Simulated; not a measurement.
# Single-point calculation of Pb$_{2}$Au

System: Pb$_{2}$Au (I4/mcm, 6 atoms in the cell).
Method: DFT PBEsol, scalar-relativistic, plane waves, PAW, no spin polarisation.

The structure derives from an entry of the Crystallography Open Database. Figures and captions count atoms from 1; the log counts them from 0 in places.

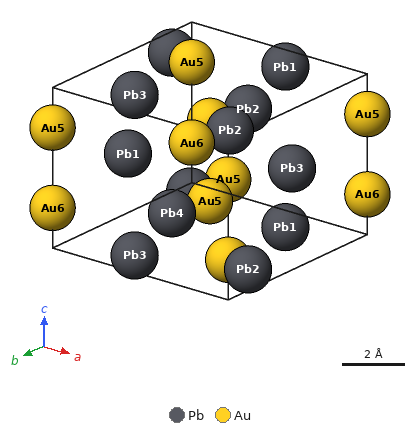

*The structure as given in the input (spheres-only view of the cell 2 times as large as that of the calculation, set on its symmetry axes, seen at an oblique angle; atoms are numbered from 1 in the order of the input).*

**Input file**
```yaml
crystal:
  lattice:
    - [-3.6620003248, 3.6620003248, 2.8275002508]
    - [3.6620003248, -3.6620003248, 2.8275002508]
    - [3.6620003248, 3.6620003248, -2.8275002508]
  atoms:
    - { symbol: Pb, position: [0.158, 0.658, 0.816] }
    - { symbol: Pb, position: [0.658, 0.842, 0.5] }
    - { symbol: Pb, position: [0.842, 0.342, 0.184] }
    - { symbol: Pb, position: [0.342, 0.158, 0.5] }
    - { symbol: Au, position: [0.75, 0.75, 0.0] }
    - { symbol: Au, position: [0.25, 0.25, 0.0] }
basis:
  ecutwfc: 420
kpoints:
  mp_grid: { grid: [4, 4, 4] }
hamiltonian:
  xc: pbesol
scf:
  occupations: { method: gaussian, width: 0.1 }
output:
  forces: true
  stress: true
  eigenvalues: true
```

Hardware: 4 threads of Arm Neoverse V1, 24 GiB of memory available, shared host.

Launch command:
```bash
dft run input.yaml --threads 4 --pin off --max-ram 10240MiB --backend cpu --events-out ev --progress --plain --runs-dir out
```

**Output**
```
Engine: dft, aarch64-unknown-linux-gnu
Pseudopotentials: kind: paw
Pseudopotential: Pb, paw, valence charge 14, recommended cutoff 420 eV (normal), Pb.paw
Pseudopotential: Au, paw, valence charge 19, recommended cutoff 420 eV (normal), Au.paw
Functional definition: PBEsol
  exchange = pbesol_x
  correlation = pbesol_c
Crystal: 6 atoms, lattice volume = 151.670 Å³
Basis set: ecut = 420 eV, 2961 PW (Γ), exchange–correlation on 80×80×80 points (8 copies of the dense FFT grid, shifted against one another)
Bands: 57, of which v1, the nominal top of the filled ones, is band 47 counted from 1 (46 counted from 0)
Symmetry: 16 space group operations
Space group: I4/mcm (ITA 140), of the structure as read, at distance tolerance 5.3e-5 Å
k-points: 13 of 64
Non-local potential: Pb, projectors of the file, l = 0: 2, l = 1: 2, l = 2: 2, l = 3: 2
Non-local potential: Au, projectors of the file, l = 0: 3, l = 1: 2, l = 2: 2, l = 3: 1
PAW form: soft (Blöchl's): semilocal exchange-correlation on the pseudo side does not see the compensation charge
PAW frozen core: Pb, regenerated for the run's functional, and the local potential with it (the file was generated under x = pbe(κ = 0.804, μ = 0.2195149727645171), c = pbe(β = 0.06672455060314922))
PAW frozen core: Au, regenerated for the run's functional, and the local potential with it (the file was generated under x = pbe(κ = 0.804, μ = 0.2195149727645171), c = pbe(β = 0.06672455060314922))
PAW one-centre angular grid: Pb, 590 points (default); XC on 64 Gauss nodes
PAW one-centre angular grid: Au, 590 points (default); XC on 64 Gauss nodes
Initial density: superposition of atomic densities (neutral atoms: chi_scale 0, normalization atom), corrected by the library's trained network
Initial wavefunctions: pseudopotential atomic-orbital guess
Functional: x = pbesol(κ = 0.804, μ = 0.12345679012345678), c = pbesol(β = 0.046)
SCF iter   1: F=—  HF=-73034.418926 eV  |F-HF|=—  |Δ(HF+E_count)|=         —  Δρ=3.02e-3  dr2=1.16e-2  ethr=1.77e-3  ⟨swp⟩=9.2  Hψ=3386  notcnv=0  defer=4
preconditioner: auto → Kerker (q_TF=auto, 2.519 Å⁻¹)  [metal: Δε(μ)=0.075 eV  Ē_g=14.291 eV  σ=0.100 eV  W_gap=0.40  n_scr=38 (ndim 8)  ℏωp=26.6 eV  f_vac=0.000  D(μ)=3.83/eV (n_scr^D=16)]
SCF iter   2: F=—  HF=-73034.417464 eV  |F-HF|=—  |Δ(HF+E_count)|=   1.46e-3  Δρ=1.46e-3  dr2=2.87e-3  ethr=1.24e-5  ⟨swp⟩=3.0  Hψ=1493  notcnv=0  defer=4
SCF iter   3: F=—  HF=-73034.416613 eV  |F-HF|=—  |Δ(HF+E_count)|=   8.51e-4  Δρ=4.09e-4  dr2=3.21e-4  ethr=3.06e-6  ⟨swp⟩=2.0  Hψ=1109  notcnv=0  defer=4
SCF iter   4: F=—  HF=-73034.416566 eV  |F-HF|=—  |Δ(HF+E_count)|=   4.66e-5  Δρ=1.36e-4  dr2=5.05e-5  ethr=3.41e-7  ⟨swp⟩=2.5  Hψ=1127  notcnv=0  defer=4
SCF iter   5: F=—  HF=-73034.416572 eV  |F-HF|=—  |Δ(HF+E_count)|=   5.44e-6  Δρ=2.64e-5  dr2=1.99e-6  ethr=5.38e-8  ⟨swp⟩=2.0  Hψ=829  notcnv=0  defer=4
SCF iter   6: F=—  HF=-73034.416572 eV  |F-HF|=—  |Δ(HF+E_count)|=   1.45e-7  Δρ=8.30e-6  dr2=1.83e-7  ethr=2.12e-9  ⟨swp⟩=2.0  Hψ=958  notcnv=0  defer=4
SCF iter   7: F=-73034.416572 eV  HF=-73034.416572 eV  |F-HF|=8.13e-9  |Δ(HF+E_count)|=   4.44e-8  Δρ=2.08e-6  dr2=1.44e-8  ethr=1.06e-10  ⟨swp⟩=10.5  Hψ=3311  notcnv=0
SCF 1 converged in 7 iterations: F = -73034.416572 eV  dr2 = 1.44e-8
  greatest PAW one-centre occupation: 1.001 electrons in one spin orbital (limit 2), on the Au atom at site 5 (counted from 0), in its partial waves of l = 0
```

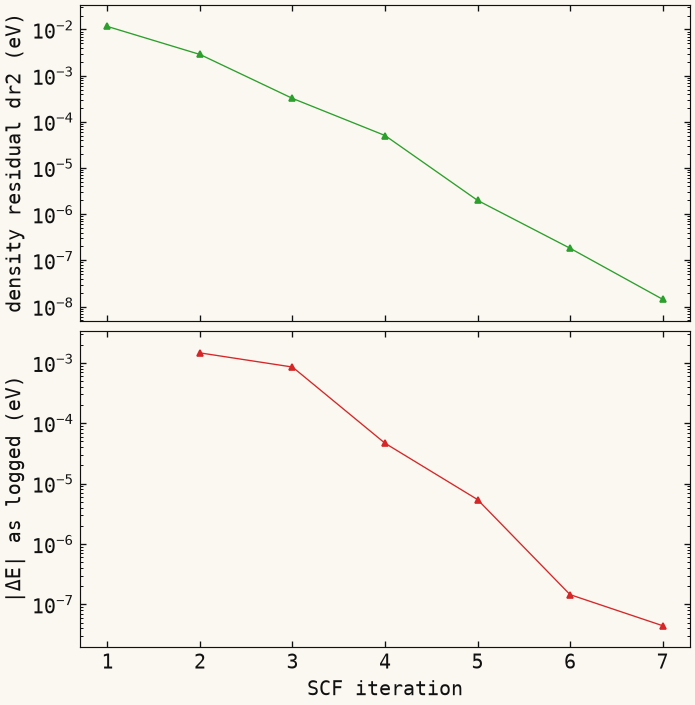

*Convergence of the self-consistent field: density residual dr2 and size of the energy change against the SCF iteration.*

The residual falls at every step.

```
SCF converged after 7 iterations
Free energy (F): -73034.416572 eV
Harris-Foulkes:  -73034.416572 eV  (|F-HF|=8.13e-9)
Internal energy: -73034.397475 eV  (E = F + TS)
E sigma→0 (E₀):  -73034.407023 eV
Entropy (-TS):   -0.019097 eV (-3.183 meV/atom)
Fermi energy:    13.365898 eV
--- Per-component energies (eV) ---
  E_band       = -714.044704
  E_kinetic    = 2368.499053
  E_local      = -8959.011934  (includes V_loc(G=0)·N_el)
  E_nonlocal   = 1560.189076
  E_hartree    = 3734.462463
  E_xc         = -1330.821315
  E_vxc        = -1082.359958  (∫ρ·V_xc dr)
  E_paw        = -60154.512907  (= ΣΔE_a)
  E_vpaw       = -2070.279665  (= ΣTr[D̂ρ^β])
  E_aug_tail   = 0.002801  (compensation charges beyond the density's cutoff)
  E_ewald      = -10254.072135
  E_core_change = 0.867425  (= ΣΔE_core)
  E_smearing   = -0.019097  (= −TS)
  E_closure    = 0.000000  (closes the sum)
  Σ components = -73034.416572   (vs F -73034.416572, Δ=0.00e0)
--- Forces (eV/Å), atoms counted from 1 ---
  atom   1  Pb     0.00778700     0.00778700     0.00000000
  atom   2  Pb    -0.00778700     0.00778700    -0.00000000
  atom   3  Pb    -0.00778700    -0.00778700     0.00000000
  atom   4  Pb     0.00778700    -0.00778700     0.00000000
  atom   5  Au     0.00000000    -0.00000000     0.00000000
  atom   6  Au     0.00000000    -0.00000000     0.00000000
  max |Σ_I F_I| component: 8.67e-18 eV/Å
--- Stress (GPa, compression-positive) ---
       -0.039528       0.000000      -0.000000
        0.000000      -0.039528      -0.000000
        0.000000       0.000000       0.108592
  P = ⅓ Tr σ = 0.0098 GPa (0.098 kbar)
--- Band table (eV; the first three rows and the last of 13) ---
  k-point 0: bands = ["-92.5075", "-92.5020", "-43.9801", "-43.8952", "-43.8952", "-43.8823", "-43.8823", "-43.8339", "-3.6893", "-3.6573", "-3.6351", "-3.6351", "-3.6213", "-3.5979", "-3.5979", "-3.5790", "-3.5772", "-3.5581", "-3.5120", "-3.4911", "-3.4911", "-3.4766", "-3.4586", "-3.4586", "-3.4387", "-3.4387", "-3.4305", "-3.3754", "1.6609", "4.9763", "5.8788", "5.8788", "7.0783", "8.4586", "8.5568", "8.5568", "8.8309", "9.1809", "9.2298", "9.7132", "9.9544", "9.9544", "10.2094", "11.7317", "11.7317", "11.8243", "11.8243", "11.8725", "12.2498", "13.3192", "14.6811", "15.1630", "16.8216", "16.9818", "16.9818", "20.3746", "21.8518"]
  k-point 1: bands = ["-92.5075", "-92.5020", "-43.9801", "-43.8952", "-43.8952", "-43.8823", "-43.8823", "-43.8339", "-3.7043", "-3.6674", "-3.6663", "-3.6319", "-3.6165", "-3.6149", "-3.6037", "-3.5668", "-3.5542", "-3.5318", "-3.5314", "-3.5215", "-3.4696", "-3.4672", "-3.4575", "-3.4489", "-3.4481", "-3.4237", "-3.4186", "-3.3696", "2.0305", "4.5134", "5.5364", "6.0214", "7.0286", "8.0022", "8.2455", "8.9190", "8.9323", "8.9332", "9.1555", "9.4300", "9.9369", "9.9653", "10.6728", "10.8877", "10.9616", "11.8224", "12.4259", "13.0774", "13.7153", "14.4401", "14.6737", "15.3217", "15.4619", "18.2215", "18.5993", "19.3294", "20.1707"]
  k-point 2: bands = ["-92.5075", "-92.5020", "-43.9801", "-43.8952", "-43.8952", "-43.8823", "-43.8823", "-43.8339", "-3.7101", "-3.7005", "-3.6689", "-3.6242", "-3.6238", "-3.6190", "-3.6043", "-3.5663", "-3.5587", "-3.5254", "-3.5052", "-3.5048", "-3.4919", "-3.4762", "-3.4738", "-3.4487", "-3.4348", "-3.4217", "-3.3891", "-3.3606", "2.9191", "3.3181", "5.4104", "6.1984", "7.0539", "7.7723", "8.4473", "8.6108", "8.8105", "8.8350", "9.0714", "9.3777", "9.9108", "9.9686", "10.4668", "11.0108", "11.3071", "11.3823", "12.3821", "12.8277", "14.7748", "16.1991", "16.8112", "16.9115", "17.0569", "17.1049", "17.1352", "17.6566", "18.2559"]
  k-point 12: bands = ["-92.5075", "-92.5020", "-43.9801", "-43.8952", "-43.8952", "-43.8823", "-43.8823", "-43.8339", "-3.7388", "-3.7064", "-3.6926", "-3.6127", "-3.5978", "-3.5978", "-3.5852", "-3.5852", "-3.5636", "-3.5573", "-3.5573", "-3.5297", "-3.5041", "-3.4942", "-3.4585", "-3.4128", "-3.3840", "-3.3840", "-3.3673", "-3.3673", "4.1244", "4.1770", "4.1770", "5.5965", "6.1266", "7.7723", "7.7723", "7.8597", "8.0270", "8.6816", "8.8314", "9.2149", "9.3919", "9.9207", "9.9207", "11.7753", "12.4689", "14.3336", "14.7443", "14.7443", "15.3658", "15.5837", "15.5837", "16.5515", "16.9185", "16.9185", "18.0480", "18.7099", "19.8648"]
```

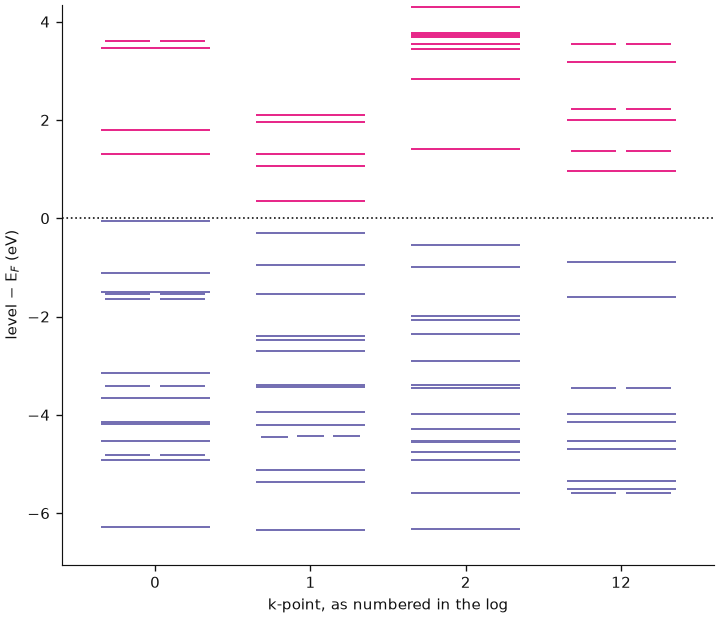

*Kohn–Sham levels near the Fermi level (dotted) at the few k-points that the log prints; levels within 0.02 eV of each other stand side by side.*

The system is metallic on the full mesh.

**Key numbers**

```tsv
quantity	value
outcome	converged
space group (tolerance 0.01 Å)	I4/mcm (140)
electrons treated	94
free energy	−73034.4166 eV
Fermi energy	13.366 eV
gap on the k-point mesh	none (metallic)
pressure	0.01 GPa
largest force (length of the vector)	0.011 eV/Å
wall time	2.2 s (CPU time 7.9 s)
peak memory	0.55 GiB
```

**Notes**

Spin–orbit coupling is left out, which matters for Au and Pb.
